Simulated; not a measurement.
# CH3AlF2Si: one molecule under many settings

How do the results and run time of CH3AlF2Si respond when the settings are drawn wide?

Computed with an electronic-structure code, Gaussian basis. Level: the settings change from run to run.

### Step 1. The geometry

The structure was relaxed beforehand with PBE0-D4 in a triple-zeta def2 set.

8 atoms, charge 0, spin multiplicity 1.

Atoms are counted from 1 here; the program's logs count them from 0.

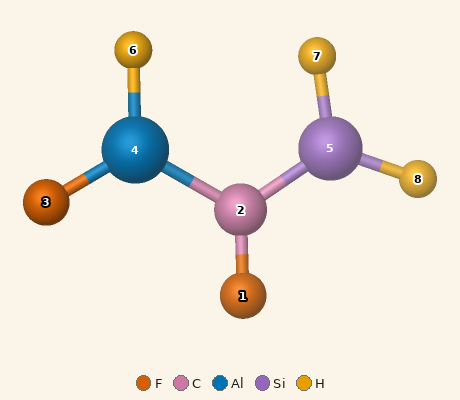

The structure; fluorine orange, carbon pink, aluminium blue, silicon purple, hydrogen amber; atoms are numbered from 1 in the order of the file.

### Step 2. wB97X/def2-TZVPD

Options: coordinates scaled by 1.05, a point charge of 2.00 e beside it.

Input file in.yaml:

```yaml
crystal:
  periodic: [false, false, false]
  atoms:
    - {symbol: F, position_ang: [1.218983, -1.432401, 1.216438]}
    - {symbol: C, position_ang: [0.457143, -0.562949, 0.385200]}
    - {symbol: F, position_ang: [-0.096682, 1.595797, 2.768059]}
    - {symbol: Al, position_ang: [-0.335965, 1.156072, 1.110624]}
    - {symbol: Si, position_ang: [0.142821, -0.926973, -1.369993]}
    - {symbol: H, position_ang: [-1.217644, 2.156265, 0.133148]}
    - {symbol: H, position_ang: [-0.703803, 0.120875, -2.133101]}
    - {symbol: H, position_ang: [0.631747, -2.166642, -2.168964]}
basis:
  gaussian: {orbitals: def2-TZVPD, point_charges: [{charge: 2.00, position_ang: [6.087, -0.871, 0.267]}]}
hamiltonian: {xc: {name: wB97X}}
output: {forces: true}
```

The run is started by

```sh
dft run in.yaml --threads 2 --pin off --events-out ev --progress --plain --max-ram 4352MiB
```

Output, shortened:

```text
Functional definition: wB97X
  name "wB97X"
  cite "Chai & Head-Gordon, J. Chem. Phys. 128, 084106 (2008) doi:10.1063/1.2834918"
  cite "Becke, J. Chem. Phys. 107, 8554 (1997) doi:10.1063/1.475007"
[...]
  # The coefficients of nought are those of the uniform gas.
[...]
      + exact_x_lr(omega)
[...]
      + integral(e_c_pw_opposite_spin*poly(b97_u_opposite, 1, cos1, cos2, cos3, cos4))
1278 factors; their error is unknown
408 factors; integrals over basis functions are off by at most 3.6e-5 eV
[...]
mean field -20995.45802187 eV, -771.5688510711 hartree, gradient 8.3e-5 eV, S^2 0.000000; 0 other end points of the search recorded, 0 dependent functions left out
[...]
reference -20995.45797132 eV, -771.5688492134 hartree; 27, 27 occupied and 203, 203 virtual orbitals, 1278 factors
Total energy: -20995.45797132 eV, -771.5688492134 hartree
Atom 0 at     1.218983    -1.432401     1.216438 Å, force    -0.584497     0.774399    -0.959150 eV/Å
Atom 1 at     0.457143    -0.562949     0.385200 Å, force    -0.026469     0.037587    -1.256091 eV/Å
Atom 2 at    -0.096682     1.595797     2.768059 Å, force    -0.039623    -0.626352    -1.988250 eV/Å
Atom 3 at    -0.335965     1.156072     1.110624 Å, force    -0.255377     0.197553     0.961978 eV/Å
Atom 4 at     0.142821    -0.926973    -1.369993 Å, force     0.035295     0.286922     1.148234 eV/Å
Atom 5 at    -1.217644     2.156265     0.133148 Å, force     0.697310    -0.747156     0.606036 eV/Å
Atom 6 at    -0.703803     0.120875    -2.133101 Å, force     0.746431    -0.890955     0.674406 eV/Å
Atom 7 at     0.631747    -2.166642    -2.168964 Å, force    -0.375066     0.987216     0.719742 eV/Å
Dipole moment:    -0.666932    -0.032746    -0.888929 e Å
```

Wall time 12 s (2 threads of Arm Neoverse V2, shared host); peak memory 0.81 GiB.

Largest force 2.085 eV/Å, dipole 5.34 D.

### Step 3. wB97X-V/6-31++G**

Set apart from the defaults: the search for lower states set to full.

Input file in.yaml:

```yaml
crystal:
  periodic: [false, false, false]
  atoms:
    - {symbol: F, position_ang: [1.160936, -1.364192, 1.158512]}
    - {symbol: C, position_ang: [0.435374, -0.536142, 0.366857]}
    - {symbol: F, position_ang: [-0.092078, 1.519807, 2.636247]}
    - {symbol: Al, position_ang: [-0.319966, 1.101021, 1.057737]}
    - {symbol: Si, position_ang: [0.136020, -0.882831, -1.304755]}
    - {symbol: H, position_ang: [-1.159661, 2.053585, 0.126807]}
    - {symbol: H, position_ang: [-0.670289, 0.115119, -2.031524]}
    - {symbol: H, position_ang: [0.601664, -2.063468, -2.065680]}
basis:
  gaussian: {orbitals: "6-31++G**"}
hamiltonian: {xc: {name: wB97X-V}}
scf: {lower_state_search: full}
output: {forces: true}
```

Launched as before.

Output, shortened:

```text
Functional definition: wB97X-V
  name "wB97X-V"
  cite "Mardirossian & Head-Gordon, Phys. Chem. Chem. Phys. 16, 9904 (2014) doi:10.1039/C3CP54374A"
  cite "Becke, J. Chem. Phys. 107, 8554 (1997) doi:10.1063/1.475007"
  cite "Vydrov & Van Voorhis, J. Chem. Phys. 133, 244103 (2010) doi:10.1063/1.3521275"
[...]
      + integral(e_c_pw_opposite_spin*poly(b97_u_opposite, cos0, cos1)) + vv10(b, c)
1009 factors; integrals over basis functions are off by at most 1.1e-3 eV
301 factors; integrals over basis functions are off by at most 2.2e-5 eV
[...]
mean field -20988.92961576 eV, -771.3289365718 hartree, gradient 2.4e-5 eV, S^2 0.000000; 0 other end points of the search recorded, 0 dependent functions left out
[...]
reference -20988.92961168 eV, -771.3289364219 hartree; 27, 27 occupied and 94, 94 virtual orbitals, 1009 factors
Total energy: -20988.92961168 eV, -771.3289364219 hartree
Atom 0 at     1.160936    -1.364192     1.158512 Å, force     0.405323    -0.466018     0.435194 eV/Å
Atom 1 at     0.435374    -0.536142     0.366857 Å, force    -0.421776     0.424869    -0.569812 eV/Å
Atom 2 at    -0.092078     1.519807     2.636247 Å, force     0.101609     0.191596     0.713408 eV/Å
Atom 3 at    -0.319966     1.101021     1.057737 Å, force    -0.113737    -0.087589    -0.551389 eV/Å
Atom 4 at     0.136020    -0.882831    -1.304755 Å, force     0.054092    -0.093868    -0.003595 eV/Å
Atom 5 at    -1.159661     2.053585     0.126807 Å, force    -0.013174     0.009340    -0.024570 eV/Å
Atom 6 at    -0.670289     0.115119    -2.031524 Å, force    -0.004406     0.000270    -0.015039 eV/Å
Atom 7 at     0.601664    -2.063468    -2.065680 Å, force    -0.007929     0.021399     0.015804 eV/Å
Dipole moment:    -0.160142    -0.109872    -0.746988 e Å
```

It took 10 s on 2 threads of Arm Neoverse V2, shared host; peak memory 0.34 GiB.

Largest force 0.826 eV/Å, dipole 3.71 D.

### Step 4. r2SCAN/def2-SVPD

Options: atoms shaken by 0.03 Å, the search for lower states set to off.

Input file in.yaml:

```yaml
crystal:
  periodic: [false, false, false]
  atoms:
    - {symbol: F, position_ang: [1.147751, -1.369544, 1.150190]}
    - {symbol: C, position_ang: [0.458549, -0.507338, 0.479803]}
    - {symbol: F, position_ang: [-0.099821, 1.508085, 2.667310]}
    - {symbol: Al, position_ang: [-0.274659, 1.119794, 1.030631]}
    - {symbol: Si, position_ang: [0.181783, -0.922707, -1.319385]}
    - {symbol: H, position_ang: [-1.120279, 2.034386, 0.118929]}
    - {symbol: H, position_ang: [-0.649782, 0.093129, -2.012784]}
    - {symbol: H, position_ang: [0.641448, -2.031875, -2.061995]}
basis:
  gaussian: {orbitals: def2-SVPD}
hamiltonian: {xc: {name: r2SCAN}}
scf: {lower_state_search: off}
output: {forces: true}
```

Launched as before.

Output, shortened:

```text
Functional definition: r2SCAN
  name "r2SCAN"
  cite "Furness, Kaplan, Ning, Perdew & Sun, J. Phys. Chem. Lett. 11, 8208 (2020) doi:10.1021/acs.jpclett.0c02405"
  cite "Furness, Kaplan, Ning, Perdew & Sun, J. Phys. Chem. Lett. 11, 9248 (2020) doi:10.1021/acs.jpclett.0c03077"
  parent r2scan
[...]
1188 factors; their error is unknown
[...]
mean field -20980.22052905 eV, -771.0088835383 hartree, gradient 7.8e-6 eV, S^2 0.000000; 0 other end points of the search recorded, 0 dependent functions left out
[...]
reference -20980.22054550 eV, -771.0088841430 hartree; 27, 27 occupied and 111, 111 virtual orbitals, 1188 factors
Total energy: -20980.22054550 eV, -771.0088841430 hartree
Atom 0 at     1.147751    -1.369544     1.150190 Å, force     1.564373    -1.655880     2.008386 eV/Å
Atom 1 at     0.458549    -0.507338     0.479803 Å, force    -1.154793    -0.200443    -4.484347 eV/Å
Atom 2 at    -0.099821     1.508085     2.667310 Å, force    -0.005567     0.089542    -0.181407 eV/Å
Atom 3 at    -0.274659     1.119794     1.030631 Å, force    -0.273026     0.605915     1.079481 eV/Å
Atom 4 at     0.181783    -0.922707    -1.319385 Å, force    -0.523547     2.276213     2.752674 eV/Å
Atom 5 at    -1.120279     2.034386     0.118929 Å, force    -0.179745     0.271042    -0.317984 eV/Å
Atom 6 at    -0.649782     0.093129    -2.012784 Å, force     0.040207    -0.090018    -0.126086 eV/Å
Atom 7 at     0.641448    -2.031875    -2.061995 Å, force     0.532098    -1.296371    -0.730716 eV/Å
Dipole moment:    -0.012252    -0.242070    -0.716993 e Å
Checks for a lower state left out: stability, starts, cluster_reference, orbital_swaps, neighbouring_geometries, increment
```

Run time: 2.8 s. Hardware: 2 threads of Arm Neoverse V2, shared host.

Largest force 4.635 eV/Å, dipole 3.64 D.

### Step 5. HF/pcseg-2

This run has charge -1, multiplicity 2, high accuracy.

Input file in.yaml:

```yaml
crystal:
  periodic: [false, false, false]
  atoms:
    - {symbol: F, position_ang: [1.160936, -1.364192, 1.158512]}
    - {symbol: C, position_ang: [0.435374, -0.536142, 0.366857]}
    - {symbol: F, position_ang: [-0.092078, 1.519807, 2.636247]}
    - {symbol: Al, position_ang: [-0.319966, 1.101021, 1.057737]}
    - {symbol: Si, position_ang: [0.136020, -0.882831, -1.304755]}
    - {symbol: H, position_ang: [-1.159661, 2.053585, 0.126807]}
    - {symbol: H, position_ang: [-0.670289, 0.115119, -2.031524]}
    - {symbol: H, position_ang: [0.601664, -2.063468, -2.065680]}
basis:
  gaussian: {orbitals: pcseg-2}
total_charge: -1
magnetization: {spin_polarized: true, initial_magnetization: 1}
hamiltonian: {xc: {name: HF}}
accuracy: high
```

The command is unchanged.

Output:

```text
Functional definition: HF
  name "HF"
  cite "Fock, Z. Phys. 61, 126 (1930) doi:10.1007/BF01340294"
  parent pbe
  exchange = exact_x
  correlation = 0
3578 factors; integrals over basis functions are off by at most 2.4e-8 eV
mean field evaluation 1: about -20934.9960 eV, gradient 1.7e1 eV
mean field evaluation 2: about -20935.0125 eV, gradient 1.7e1 eV
mean field evaluation 4: about -20937.1482 eV, gradient 2.7e0 eV
mean field evaluation 8: about -20937.2287 eV, gradient 2.4e-1 eV
mean field evaluation 16: about -20937.2332 eV, gradient 2.7e-8 eV
mean field evaluation 32: about -20936.9618 eV, gradient 1.8e0 eV
mean field evaluation 64: about -20937.1326 eV, gradient 2.7e0 eV
mean field evaluation 96: about -20937.2332 eV, gradient 2.1e-6 eV
mean field -20937.23316707 eV, -769.4291271235 hartree, gradient 1.6e-8 eV, S^2 0.767167; 1 other end points of the search recorded, 0 dependent functions left out
reference -20937.23316707 eV, -769.4291271235 hartree; 28, 27 occupied and 172, 173 virtual orbitals, 3578 factors
Total energy: -20937.23316707 eV, -769.4291271235 hartree
```

Run time: 28 s. Hardware: 2 threads of Arm Neoverse V2, shared host; peak memory 1.1 GiB.

⟨S²⟩ 0.767.

### Step 6. CCSD/cc-pVTZ-DK

Set apart from the defaults: coordinates scaled by 0.92, density fitting with cc-pVTZ-jkfit.

Input file in.yaml:

```yaml
crystal:
  periodic: [false, false, false]
  atoms:
    - {symbol: F, position_ang: [1.068061, -1.255056, 1.065831]}
    - {symbol: C, position_ang: [0.400545, -0.493250, 0.337508]}
    - {symbol: F, position_ang: [-0.084712, 1.398223, 2.425347]}
    - {symbol: Al, position_ang: [-0.294369, 1.012940, 0.973118]}
    - {symbol: Si, position_ang: [0.125139, -0.812205, -1.200374]}
    - {symbol: H, position_ang: [-1.066888, 1.889299, 0.116663]}
    - {symbol: H, position_ang: [-0.616666, 0.105910, -1.869002]}
    - {symbol: H, position_ang: [0.553531, -1.898391, -1.900425]}
basis:
  gaussian: {orbitals: cc-pVTZ-DK, fitting: {mean_field: cc-pVTZ-jkfit}}
hamiltonian: {xc: {name: HF}}
correlation: {method: ccsd}
```

Same command.

Output, shortened:

```text
Functional definition: HF
  name "HF"
  cite "Fock, Z. Phys. 61, 126 (1930) doi:10.1007/BF01340294"
  parent pbe
[...]
569 factors; integrals over basis functions are off by at most 8.4e-1 eV
[...]
mean field -20969.37297749 eV, -770.6102433713 hartree, gradient 2.7e-6 eV, S^2 0.000000; 0 other end points of the search recorded, 0 dependent functions left out
13 core orbitals not correlated: weight in the atoms' cores, before any rotation towards them, 0.999 or more for the frozen orbitals, at most 0.000 for the correlated occupied ones
reference -20969.37297749 eV, -770.6102433713 hartree; 14, 14 occupied and 173, 173 virtual orbitals, 569 factors
second order -23.00543752 eV of doubles, -0.00000000 eV of singles
cycle   1  -23.18505060 eV  change   -1.8e-1 eV  update   1.1e-1
[...]
cycle  10  -23.82427066 eV  change   -3.1e-5 eV  update   1.9e-5
Total energy: -20993.19724815 eV, -771.4857691695 hartree
Relativity: scalar
```

Run time: 23 s. Hardware: 2 threads of Arm Neoverse V2, shared host; peak memory 2 GiB.

T1 0.014.

[end of part 1 of 2]
